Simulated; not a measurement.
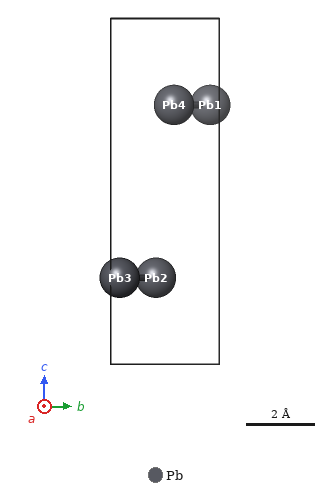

**Figure 1.** The structure as given in the input (ball-and-stick view of the cell of the calculation, along the a axis; atoms are numbered from 1 in the order of the input). Near neighbours in the crystal (not all of them lie inside the picture): Pb has 3 Pb at 2.15 Å.

Pb: geometry relaxation (part 1 of 2)

System: Pb (4 atoms in the cell).
Method: DFT LDA, scalar-relativistic, plane waves, PAW, no spin polarisation.

The structure was made by swapping elements on the sites of another compound; it need not be a known phase. It belongs to a series of runs on one base structure; here: C -> Pb on all its sites, cell and atoms relaxed. Figures and captions count atoms from 1; the log counts them from 0 in places.

### Output
```
Warning: the atoms were moved onto the symmetric positions of the space group found under crystal.symmetry.tolerance 1.0e-5 (fractional; no operation is sought that the atoms, as they stand in a round, miss by more than twice it, and no atom is moved by as much as it), and the run uses the moved positions. Before a round's move an operation carried an atom to 1.90e-4 Å from where it should land, the largest such distance. Atom 0 (counting from 0) moved farthest, by 9.52e-5 Å; the longest move in fractions of the cell, of whichever atom, is 0.92 of the tolerance, in 1 round. To run the atoms as typed, lower crystal.symmetry.tolerance until the operations that they miss are no longer found, or set crystal.symmetry.detect: false (a key that needs symmetry detection or time reversal refuses this as the deck is read). The positions used, in the order of the run's atom list: position: [0.0833017589, 0.9166982411, 0.75]; position: [0.5833017589, 0.4166982411, 0.24999999999999997]; position: [0.9166982411, 0.0833017589, 0.24999999999999997]; position: [0.4166982411, 0.5833017589, 0.75];
Engine: dft, x86_64-unknown-linux-gnu
Pseudopotentials: kind: paw
Pseudopotential: Pb, paw, valence charge 14, recommended cutoff 420 eV (normal), Pb.paw
Functional definition: SPW92
  exchange = slater_x
  correlation = pw_c
Crystal: 4 atoms, lattice volume = 123.373 Å³
Basis set: ecut = 420 eV, 2435 PW (Γ)
Bands: 34, of which v1, the nominal top of the filled ones, is band 28 counted from 1 (27 counted from 0)
Symmetry: 16 space group operations
Space group: Fmmm (ITA 69), of the structure as read, at distance tolerance 5.0e-5 Å
k-points: 26 of 72
Non-local potential: Pb, projectors of the file, l = 0: 2, l = 1: 2, l = 2: 2, l = 3: 2
PAW form: soft (Blöchl's): semilocal exchange-correlation on the pseudo side does not see the compensation charge
PAW frozen core: Pb, regenerated for the run's functional, and the local potential with it (the file was generated under x = pbe(κ = 0.804, μ = 0.2195149727645171), c = pbe(β = 0.06672455060314922))
PAW one-centre angular grid: Pb, 590 points (default); XC on 64 Gauss nodes
Initial density: superposition of atomic densities (neutral atoms: chi_scale 0, normalization atom), corrected by the library's trained network
Initial wavefunctions: pseudopotential atomic-orbital guess
Functional: x = slater, c = lda
SCF iter   1: F=—  HF=-46381.931294 eV  |F-HF|=—  |Δ(HF+E_count)|=         —  Δρ=4.71e-3  dr2=3.76e-2  ethr=1.77e-3  ⟨swp⟩=18.4  Hψ=7680  notcnv=0
preconditioner: auto → LDOS  [insulator: Δε(μ)=0.404 eV  Ē_g=19.728 eV  σ=0.100 eV  W_gap=0.57  n_scr=36 (ndim 8)  ℏωp=25.0 eV  f_vac=0.231  D(μ)=0.40/eV (n_scr^D=2)  ε∞_Penn≈2.6  β→1.0]
SCF iter   2: F=—  HF=-46382.038476 eV  |F-HF|=—  |Δ(HF+E_count)|=   1.07e-1  Δρ=1.15e-3  dr2=1.46e-3  ethr=6.71e-5  ⟨swp⟩=10.6  Hψ=3200  notcnv=0  defer=29
SCF iter   3: F=—  HF=-46382.040337 eV  |F-HF|=—  |Δ(HF+E_count)|=   1.86e-3  Δρ=3.96e-4  dr2=2.69e-4  ethr=2.60e-6  ⟨swp⟩=10.6  Hψ=2852  notcnv=1  defer=29
SCF iter   4: F=—  HF=-46382.040330 eV  |F-HF|=—  |Δ(HF+E_count)|=   6.95e-6  Δρ=1.83e-4  dr2=3.31e-5  ethr=4.80e-7  ⟨swp⟩=7.2  Hψ=2207  notcnv=0  defer=29
SCF iter   5: F=—  HF=-46382.040344 eV  |F-HF|=—  |Δ(HF+E_count)|=   1.43e-5  Δρ=6.25e-5  dr2=2.92e-6  ethr=5.92e-8  ⟨swp⟩=8.5  Hψ=2853  notcnv=0  defer=26
SCF iter   6: F=—  HF=-46382.040346 eV  |F-HF|=—  |Δ(HF+E_count)|=   1.99e-6  Δρ=1.46e-5  dr2=3.64e-7  ethr=5.22e-9  ⟨swp⟩=8.6  Hψ=3001  notcnv=0  defer=26
SCF iter   7: F=-46382.040347 eV  HF=-46382.040347 eV  |F-HF|=2.03e-9  |Δ(HF+E_count)|=   2.47e-7  Δρ=1.80e-6  dr2=3.18e-9  ethr=1.00e-12  ⟨swp⟩=16.6  Hψ=20500  notcnv=3
SCF 1 converged in 7 iterations: F = -46382.040347 eV  dr2 = 3.18e-9
  greatest PAW one-centre occupation: 0.982 electrons in one spin orbital (limit 2), on the Pb atom at site 3 (counted from 0), in its partial waves of l = 2
relax step   1: F+E_penalty+E_count = -46382.04034666 eV  Δ(F+E_penalty+E_count) = +0.000e0 eV  max|allowed force component| = 2.385e-2 eV/Å  Δτ_max = 0.0000 Å  P = +105.001 GPa  Ω = 123.373 Å³  (7 SCF iters, dr2 threshold 1.00e-7 eV, accepted)
Crystal: 4 atoms, lattice volume = 135.642 Å³
Basis set: ecut = 420 eV, 2715 PW (Γ)
Initial density: handed on by an earlier stage of this run
Initial wavefunctions: those handed on with the density
iter 1 solved again at ethr=7.82e-5 eV; its pass at ethr=3.10e-3 eV (dr2=4.38e-2 eV) is discarded
SCF iter   1: F=—  HF=-46391.619529 eV  |F-HF|=—  |Δ(HF+E_count)|=         —  Δρ=5.43e-3  dr2=4.32e-2  ethr=7.82e-5  ⟨swp⟩=3.6  Hψ=7299  notcnv=0
preconditioner: auto → LDOS  [insulator: Δε(μ)=0.113 eV  Ē_g=18.778 eV  σ=0.100 eV  W_gap=0.58  n_scr=36 (ndim 8)  ℏωp=23.9 eV  f_vac=0.255  D(μ)=0.84/eV (n_scr^D=2)  ε∞_Penn≈2.6  β→1.0]
SCF iter   2: F=—  HF=-46391.608295 eV  |F-HF|=—  |Δ(HF+E_count)|=   1.12e-2  Δρ=9.85e-4  dr2=2.32e-3  ethr=7.72e-5  ⟨swp⟩=2.8  Hψ=1466  notcnv=0  defer=6
SCF iter   3: F=—  HF=-46391.607419 eV  |F-HF|=—  |Δ(HF+E_count)|=   8.76e-4  Δρ=2.43e-4  dr2=8.50e-5  ethr=4.14e-6  ⟨swp⟩=3.5  Hψ=1697  notcnv=0  defer=4
SCF iter   4: F=—  HF=-46391.607404 eV  |F-HF|=—  |Δ(HF+E_count)|=   1.50e-5  Δρ=8.57e-5  dr2=9.07e-6  ethr=1.52e-7  ⟨swp⟩=3.2  Hψ=1745  notcnv=0  defer=4
SCF iter   5: F=-46391.607400 eV  HF=-46391.607400 eV  |F-HF|=2.87e-8  |Δ(HF+E_count)|=   3.84e-6  Δρ=5.88e-6  dr2=5.41e-8  ethr=7.14e-10  ⟨swp⟩=13.3  Hψ=6861  notcnv=0
the search or the solves at the SCF's close seem to have found levels that the self-consistency loop had missed (the run counts 1). By its estimate they hold under 1e-12 electrons; where the run keeps them, the occupations were computed again with them
SCF 2 converged in 5 iterations: F = -46391.607400 eV  dr2 = 5.41e-8
  greatest PAW one-centre occupation: 0.979 electrons in one spin orbital (limit 2), on the Pb atom at site 3 (counted from 0), in its partial waves of l = 2
relax step   2: F+E_penalty+E_count = -46391.60740030 eV  Δ(F+E_penalty+E_count) = -9.567e0 eV  max|allowed force component| = 1.638e-2 eV/Å  Δτ_max = 0.0002 Å  P = +63.818 GPa  Ω = 135.642 Å³  energy of the carried Pulay correction = -3.369e-3 eV  (5 SCF iters, dr2 threshold 4.00e-7 eV, accepted)
[... from here on the SCF iterations and repeated set-up lines of each step are left out, up to the last step ...]
SCF 3 converged in 6 iterations: F = -46397.694168 eV  dr2 = 7.49e-8
relax step   3: F+E_penalty+E_count = -46397.69416812 eV  Δ(F+E_penalty+E_count) = -6.087e0 eV  max|allowed force component| = 6.848e-2 eV/Å  Δτ_max = 0.0000 Å  P = +39.320 GPa  Ω = 148.301 Å³  energy of the carried Pulay correction = -6.488e-3 eV  (6 SCF iters, dr2 threshold 4.00e-7 eV, accepted)
SCF 4 converged in 5 iterations: F = -46401.541924 eV  dr2 = 1.49e-7
relax step   4: F+E_penalty+E_count = -46401.54192401 eV  Δ(F+E_penalty+E_count) = -3.848e0 eV  max|allowed force component| = 8.888e-3 eV/Å  Δτ_max = 0.0008 Å  P = +22.556 GPa  Ω = 161.428 Å³  energy of the carried Pulay correction = -9.405e-3 eV  (5 SCF iters, dr2 threshold 4.00e-7 eV, accepted)
SCF 5 converged in 6 iterations: F = -46403.738178 eV  dr2 = 1.08e-7
relax step   5: F+E_penalty+E_count = -46403.73817770 eV  Δ(F+E_penalty+E_count) = -2.196e0 eV  max|allowed force component| = 6.682e-3 eV/Å  Δτ_max = 0.0005 Å  P = +11.114 GPa  Ω = 174.748 Å³  energy of the carried Pulay correction = -1.212e-2 eV  (6 SCF iters, dr2 threshold 4.00e-7 eV, accepted)
SCF 6 converged in 6 iterations: F = -46404.753026 eV  dr2 = 2.96e-7
relax step   6: F+E_penalty+E_count = -46404.75302606 eV  Δ(F+E_penalty+E_count) = -1.015e0 eV  max|allowed force component| = 1.937e-2 eV/Å  Δτ_max = 0.0005 Å  P = +3.266 GPa  Ω = 184.231 Å³  energy of the carried Pulay correction = -1.422e-2 eV  (6 SCF iters, dr2 threshold 4.00e-7 eV, accepted)
SCF 7 converged in 6 iterations: F = -46405.014403 eV  dr2 = 3.63e-8
relax step   7: F+E_penalty+E_count = -46405.01440276 eV  Δ(F+E_penalty+E_count) = -2.614e-1 eV  max|allowed force component| = 4.185e-2 eV/Å  Δτ_max = 0.0070 Å  P = +0.124 GPa  Ω = 181.772 Å³  energy of the carried Pulay correction = -1.443e-2 eV  (6 SCF iters, dr2 threshold 4.00e-7 eV, accepted)
SCF 8 converged in 6 iterations: F = -46405.164526 eV  dr2 = 1.96e-8
relax step   8: F+E_penalty+E_count = -46405.16452608 eV  Δ(F+E_penalty+E_count) = -1.501e-1 eV  max|allowed force component| = 8.797e-2 eV/Å  Δτ_max = 0.0033 Å  P = -0.650 GPa  Ω = 174.025 Å³  energy of the carried Pulay correction = -1.365e-2 eV  (6 SCF iters, dr2 threshold 4.00e-7 eV, accepted)
SCF 9 converged in 6 iterations: F = -46405.376902 eV  dr2 = 9.25e-8
relax step   9: F+E_penalty+E_count = -46405.37690151 eV  Δ(F+E_penalty+E_count) = -2.124e-1 eV  max|allowed force component| = 2.179e-1 eV/Å  Δτ_max = 0.0038 Å  P = -0.770 GPa  Ω = 165.523 Å³  energy of the carried Pulay correction = -1.261e-2 eV  (6 SCF iters, dr2 threshold 4.00e-7 eV, accepted)
SCF 10 converged in 6 iterations: F = -46405.685090 eV  dr2 = 1.71e-8
relax step  10: F+E_penalty+E_count = -46405.68508976 eV  Δ(F+E_penalty+E_count) = -3.082e-1 eV  max|allowed force component| = 2.281e-1 eV/Å  Δτ_max = 0.0060 Å  P = -1.013 GPa  Ω = 156.955 Å³  energy of the carried Pulay correction = -1.143e-2 eV  (6 SCF iters, dr2 threshold 4.00e-7 eV, accepted)
SCF 11 converged in 5 iterations: F = -46405.973596 eV  dr2 = 9.16e-8
relax step  11: F+E_penalty+E_count = -46405.97359611 eV  Δ(F+E_penalty+E_count) = -2.885e-1 eV  max|allowed force component| = 1.363e-1 eV/Å  Δτ_max = 0.0046 Å  P = -1.406 GPa  Ω = 148.195 Å³  energy of the carried Pulay correction = -1.007e-2 eV  (5 SCF iters, dr2 threshold 4.00e-7 eV, accepted)
SCF 12 converged in 6 iterations: F = -46406.141427 eV  dr2 = 3.54e-8
relax step  12: F+E_penalty+E_count = -46406.14142688 eV  Δ(F+E_penalty+E_count) = -1.678e-1 eV  max|allowed force component| = 1.179e-1 eV/Å  Δτ_max = 0.0278 Å  P = +0.191 GPa  Ω = 137.944 Å³  energy of the carried Pulay correction = -8.162e-3 eV  (6 SCF iters, dr2 threshold 4.00e-7 eV, accepted)
SCF 13 converged in 5 iterations: F = -46406.245173 eV  dr2 = 2.26e-7
relax step  13: F+E_penalty+E_count = -46406.24517266 eV  Δ(F+E_penalty+E_count) = -1.037e-1 eV  max|allowed force component| = 1.669e-1 eV/Å  Δτ_max = 0.0153 Å  P = +1.528 GPa  Ω = 129.024 Å³  energy of the carried Pulay correction = -6.382e-3 eV  (5 SCF iters, dr2 threshold 4.00e-7 eV, accepted)
SCF 14 converged in 6 iterations: F = -46406.257216 eV  dr2 = 4.12e-8
relax step  14: F+E_penalty+E_count = -46406.25721637 eV  Δ(F+E_penalty+E_count) = -1.204e-2 eV  max|allowed force component| = 1.612e-2 eV/Å  Δτ_max = 0.0042 Å  P = -3.480 GPa  Ω = 130.540 Å³  energy of the carried Pulay correction = -7.089e-3 eV  (6 SCF iters, dr2 threshold 4.00e-7 eV, accepted)
SCF 15 converged in 6 iterations: F = -46406.380673 eV  dr2 = 6.65e-8
relax step  15: F+E_penalty+E_count = -46406.38067340 eV  Δ(F+E_penalty+E_count) = -1.235e-1 eV  max|allowed force component| = 2.257e-1 eV/Å  Δτ_max = 0.0172 Å  P = -3.921 GPa  Ω = 122.489 Å³  energy of the carried Pulay correction = -5.427e-3 eV  (6 SCF iters, dr2 threshold 4.00e-7 eV, accepted)
SCF 16 converged in 6 iterations: F = -46406.232007 eV  dr2 = 2.09e-7
relax step  16: F+E_penalty+E_count = -46406.23200726 eV  Δ(F+E_penalty+E_count) = +1.487e-1 eV  max|allowed force component| = 4.783e-1 eV/Å  Δτ_max = 0.0071 Å  P = +2.492 GPa  Ω = 111.494 Å³  energy of the carried Pulay correction = -2.536e-3 eV  (6 SCF iters, dr2 threshold 4.00e-7 eV, rejected (line search))
SCF 17 converged in 7 iterations: F = -46406.418047 eV  dr2 = 2.17e-9
relax step  17: F+E_penalty+E_count = -46406.41804672 eV  Δ(F+E_penalty+E_count) = -3.737e-2 eV  max|allowed force component| = 8.378e-2 eV/Å  Δτ_max = 0.0061 Å  P = +0.966 GPa  Ω = 118.682 Å³  energy of the carried Pulay correction = -4.258e-3 eV  (7 SCF iters, accepted)
SCF 18 converged in 5 iterations: F = -46406.433393 eV  dr2 = 2.88e-7
relax step  18: F+E_penalty+E_count = -46406.43339299 eV  Δ(F+E_penalty+E_count) = -1.535e-2 eV  max|allowed force component| = 2.872e-2 eV/Å  Δτ_max = 0.0078 Å  P = -0.787 GPa  Ω = 118.596 Å³  energy of the carried Pulay correction = -4.336e-3 eV  (5 SCF iters, dr2 threshold 4.00e-7 eV, accepted)
SCF 19 converged in 4 iterations: F = -46406.437249 eV  dr2 = 1.79e-7
relax step  19: F+E_penalty+E_count = -46406.43724916 eV  Δ(F+E_penalty+E_count) = -3.856e-3 eV  max|allowed force component| = 5.431e-2 eV/Å  Δτ_max = 0.0016 Å  P = -0.196 GPa  Ω = 118.218 Å³  energy of the carried Pulay correction = -4.195e-3 eV  (4 SCF iters, dr2 threshold 4.00e-7 eV, accepted)
SCF 20 converged in 6 iterations: F = -46406.437915 eV  dr2 = 2.85e-9
relax step  20: F+E_penalty+E_count = -46406.43791513 eV  Δ(F+E_penalty+E_count) = -6.660e-4 eV  max|allowed force component| = 7.442e-2 eV/Å  Δτ_max = 0.0137 Å  P = +0.062 GPa  Ω = 118.190 Å³  energy of the carried Pulay correction = -4.128e-3 eV  (6 SCF iters, dr2 threshold 1.84e-7 eV, accepted)
SCF 21 converged in 4 iterations: F = -46406.439771 eV  dr2 = 3.86e-7
relax step  21: F+E_penalty+E_count = -46406.43977120 eV  Δ(F+E_penalty+E_count) = -1.856e-3 eV  max|allowed force component| = 1.716e-2 eV/Å  Δτ_max = 0.0055 Å  P = +0.024 GPa  Ω = 118.114 Å³  energy of the carried Pulay correction = -4.137e-3 eV  (4 SCF iters, dr2 threshold 4.00e-7 eV, accepted)
SCF 22 converged in 7 iterations: F = -46407.519493 eV  dr2 = 1.89e-9
relax step  22: F+E_penalty+E_count = -46407.51949309 eV  Δ(F+E_penalty+E_count) = -1.080e0 eV  max|allowed force component| = 6.953e-2 eV/Å  Δτ_max = 0.0000 Å  P = +10.562 GPa  Ω = 118.114 Å³  stress off target by 2.01e1 GPa  SCF on the basis re-selected at this cell (its energy is not comparable with the rows above)  (7 SCF iters)
SCF 23 converged in 6 iterations: F = -46408.113850 eV  dr2 = 2.56e-8
relax step  23: F+E_penalty+E_count = -46408.11385024 eV  Δ(F+E_penalty+E_count) = -5.944e-1 eV  max|allowed force component| = 1.055e-1 eV/Å  Δτ_max = 0.0006 Å  P = +6.017 GPa  Ω = 124.269 Å³  energy of the carried Pulay correction = -7.392e-4 eV  (6 SCF iters, dr2 threshold 4.00e-7 eV, accepted)
SCF 24 converged in 5 iterations: F = -46408.420970 eV  dr2 = 3.34e-7
relax step  24: F+E_penalty+E_count = -46408.42096955 eV  Δ(F+E_penalty+E_count) = -3.071e-1 eV  max|allowed force component| = 3.867e-2 eV/Å  Δτ_max = 0.0073 Å  P = +3.182 GPa  Ω = 129.485 Å³  energy of the carried Pulay correction = -1.337e-3 eV  (5 SCF iters, dr2 threshold 4.00e-7 eV, accepted)
SCF 25 converged in 5 iterations: F = -46408.555205 eV  dr2 = 9.57e-8
relax step  25: F+E_penalty+E_count = -46408.55520455 eV  Δ(F+E_penalty+E_count) = -1.342e-1 eV  max|allowed force component| = 1.999e-2 eV/Å  Δτ_max = 0.0137 Å  P = +0.998 GPa  Ω = 135.141 Å³  energy of the carried Pulay correction = -1.956e-3 eV  (5 SCF iters, dr2 threshold 4.00e-7 eV, accepted)
SCF 26 converged in 6 iterations: F = -46408.605538 eV  dr2 = 2.21e-8
relax step  26: F+E_penalty+E_count = -46408.60553807 eV  Δ(F+E_penalty+E_count) = -5.033e-2 eV  max|allowed force component| = 1.259e-1 eV/Å  Δτ_max = 0.0143 Å  P = -0.112 GPa  Ω = 138.724 Å³  energy of the carried Pulay correction = -2.333e-3 eV  (6 SCF iters, dr2 threshold 4.00e-7 eV, accepted)
SCF 27 converged in 5 iterations: F = -46408.658000 eV  dr2 = 1.10e-7
relax step  27: F+E_penalty+E_count = -46408.65800018 eV  Δ(F+E_penalty+E_count) = -5.246e-2 eV  max|allowed force component| = 9.990e-2 eV/Å  Δτ_max = 0.0467 Å  P = -1.523 GPa  Ω = 142.674 Å³  energy of the carried Pulay correction = -2.734e-3 eV  (5 SCF iters, dr2 threshold 4.00e-7 eV, accepted)
SCF 28 converged in 5 iterations: F = -46408.690256 eV  dr2 = 1.12e-7
relax step  28: F+E_penalty+E_count = -46408.69025591 eV  Δ(F+E_penalty+E_count) = -3.226e-2 eV  max|allowed force component| = 1.024e-1 eV/Å  Δτ_max = 0.0215 Å  P = -1.148 GPa  Ω = 140.749 Å³  energy of the carried Pulay correction = -2.537e-3 eV  (5 SCF iters, dr2 threshold 4.00e-7 eV, accepted)
SCF 29 converged in 5 iterations: F = -46408.730677 eV  dr2 = 2.41e-7
relax step  29: F+E_penalty+E_count = -46408.73067738 eV  Δ(F+E_penalty+E_count) = -4.042e-2 eV  max|allowed force component| = 6.330e-3 eV/Å  Δτ_max = 0.0484 Å  P = +0.015 GPa  Ω = 135.928 Å³  energy of the carried Pulay correction = -2.031e-3 eV  (5 SCF iters, dr2 threshold 4.00e-7 eV, accepted)
SCF 30 converged in 5 iterations: F = -46408.799211 eV  dr2 = 1.44e-7
relax step  30: F+E_penalty+E_count = -46408.79921069 eV  Δ(F+E_penalty+E_count) = -6.853e-2 eV  max|allowed force component| = 1.590e-1 eV/Å  Δτ_max = 0.0403 Å  P = -0.037 GPa  Ω = 133.523 Å³  energy of the carried Pulay correction = -1.770e-3 eV  (5 SCF iters, dr2 threshold 4.00e-7 eV, accepted)
SCF 31 converged in 6 iterations: F = -46408.844161 eV  dr2 = 2.36e-8
relax step  31: F+E_penalty+E_count = -46408.84416050 eV  Δ(F+E_penalty+E_count) = -4.495e-2 eV  max|allowed force component| = 6.758e-2 eV/Å  Δτ_max = 0.0599 Å  P = -0.025 GPa  Ω = 130.657 Å³  energy of the carried Pulay correction = -1.453e-3 eV  (6 SCF iters, dr2 threshold 4.00e-7 eV, accepted)
SCF 32 converged in 5 iterations: F = -46408.854061 eV  dr2 = 2.47e-7
relax step  32: F+E_penalty+E_count = -46408.85406104 eV  Δ(F+E_penalty+E_count) = -9.901e-3 eV  max|allowed force component| = 2.304e-2 eV/Å  Δτ_max = 0.0278 Å  P = +0.032 GPa  Ω = 129.153 Å³  energy of the carried Pulay correction = -1.284e-3 eV  (5 SCF iters, dr2 threshold 4.00e-7 eV, accepted)
SCF 33 converged in 6 iterations: F = -46408.840821 eV  dr2 = 5.00e-10
relax step  33: F+E_penalty+E_count = -46408.84082090 eV  Δ(F+E_penalty+E_count) = +1.324e-2 eV  max|allowed force component| = 7.911e-2 eV/Å  Δτ_max = 0.0407 Å  P = +0.460 GPa  Ω = 125.777 Å³  energy of the carried Pulay correction = -8.974e-4 eV  (6 SCF iters, rejected (line search))
SCF 34 converged in 7 iterations: F = -46408.855610 eV  dr2 = 6.03e-10
relax step  34: F+E_penalty+E_count = -46408.85561015 eV  Δ(F+E_penalty+E_count) = -1.549e-3 eV  max|allowed force component| = 2.833e-2 eV/Å  Δτ_max = 0.0177 Å  P = -0.195 GPa  Ω = 128.987 Å³  energy of the carried Pulay correction = -1.265e-3 eV  (7 SCF iters, accepted)
SCF 35 converged in 5 iterations: F = -46408.914531 eV  dr2 = 3.53e-9
relax step  35: F+E_penalty+E_count = -46408.91453103 eV  Δ(F+E_penalty+E_count) = -5.892e-2 eV  max|allowed force component| = 3.229e-2 eV/Å  Δτ_max = 0.0000 Å  P = +0.581 GPa  Ω = 128.987 Å³  stress off target by 2.08e0 GPa  SCF on the basis re-selected at this cell (its energy is not comparable with the rows above)  (5 SCF iters)
SCF 36 converged in 5 iterations: F = -46408.932979 eV  dr2 = 4.17e-8
relax step  36: F+E_penalty+E_count = -46408.93297911 eV  Δ(F+E_penalty+E_count) = -1.845e-2 eV  max|allowed force component| = 1.033e-3 eV/Å  Δτ_max = 0.0052 Å  P = +0.091 GPa  Ω = 130.363 Å³  energy of the carried Pulay correction = -1.464e-4 eV  (5 SCF iters, dr2 threshold 4.00e-7 eV, accepted)
SCF 37 converged in 5 iterations: F = -46408.938766 eV  dr2 = 2.00e-7
relax step  37: F+E_penalty+E_count = -46408.93876610 eV  Δ(F+E_penalty+E_count) = -5.787e-3 eV  max|allowed force component| = 4.747e-2 eV/Å  Δτ_max = 0.0390 Å  P = -0.082 GPa  Ω = 129.732 Å³  energy of the carried Pulay correction = -8.101e-5 eV  (5 SCF iters, dr2 threshold 4.00e-7 eV, accepted)
SCF 38 converged in 4 iterations: F = -46408.942970 eV  dr2 = 1.49e-7
relax step  38: F+E_penalty+E_count = -46408.94296992 eV  Δ(F+E_penalty+E_count) = -4.204e-3 eV  max|allowed force component| = 1.366e-3 eV/Å  Δτ_max = 0.0175 Å  P = +0.007 GPa  Ω = 130.321 Å³  energy of the carried Pulay correction = -1.422e-4 eV  (4 SCF iters, dr2 threshold 4.00e-7 eV, accepted)
iter 1 solved again at ethr=9.21e-8 eV; its pass at ethr=3.10e-3 eV (dr2=5.16e-5 eV) is discarded
SCF iter   1: F=—  HF=-46408.943143 eV  |F-HF|=—  |Δ(HF+E_count)|=         —  Δρ=4.09e-5  dr2=4.00e-7  ethr=9.21e-8  ⟨swp⟩=3.5  Hψ=6803  notcnv=0
preconditioner: auto → Resta (q_TF=auto, 2.370 Å⁻¹)  ε∞=3.2  [insulator: Δε(μ)=0.181 eV  Ē_g=16.353 eV  σ=0.100 eV  W_gap=0.71  n_scr=28 (ndim 8)  ℏωp=24.3 eV  f_vac=0.000  D(μ)=1.29/eV (n_scr^D=6)  ε∞_Penn≈3.2]
SCF iter   2: F=—  HF=-46408.943142 eV  |F-HF|=—  |Δ(HF+E_count)|=   1.03e-6  Δρ=2.10e-5  dr2=1.13e-7  ethr=7.15e-10  ⟨swp⟩=2.3  Hψ=1554  notcnv=0
SCF iter   3: F=-46408.943142 eV  HF=-46408.943142 eV  |F-HF|=5.09e-10  |Δ(HF+E_count)|=   1.52e-7  Δρ=1.70e-6  dr2=3.38e-9  ethr=7.14e-12  ⟨swp⟩=5.8  Hψ=4775  notcnv=0
SCF 39 converged in 3 iterations: F = -46408.943142 eV  dr2 = 3.38e-9
relax step  39: F+E_penalty+E_count = -46408.94314218 eV  Δ(F+E_penalty+E_count) = -1.723e-4 eV  max|allowed force component| = 1.399e-3 eV/Å  Δτ_max = 0.0000 Å  P = +0.007 GPa  Ω = 130.321 Å³  stress off target by 1.35e-1 GPa  SCF on the basis re-selected at this cell (its energy is not comparable with the rows above)  (3 SCF iters)
```

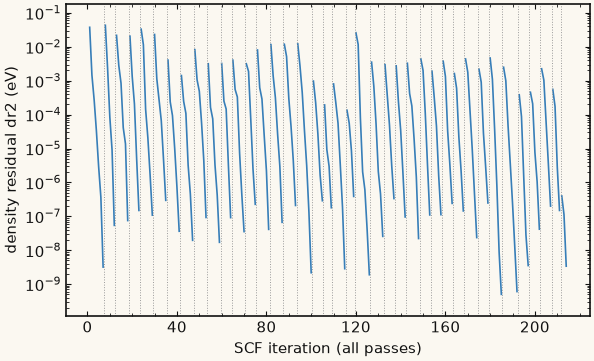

**Figure 2.** Convergence of the self-consistent field: density residual dr2 against the SCF iteration. The dotted lines part the SCF passes of the relaxation: geometry steps, rejected trials and re-solves on a re-selected basis. The 39 passes take 3 to 7 iterations each, 214 in all.

The LDA cell relaxation behind this (4 atoms in its input) took 8.4 min of wall time on one thread of Intel Xeon at 2.5 GHz (Skylake/Cascade Lake), with a peak memory of 0.43 GiB. The command was `dft run input.yaml --threads 1 --pin off --max-ram 2560MiB --backend cpu --events-out ev --progress --plain --runs-dir out`. The host was shared, and the program was a development build.
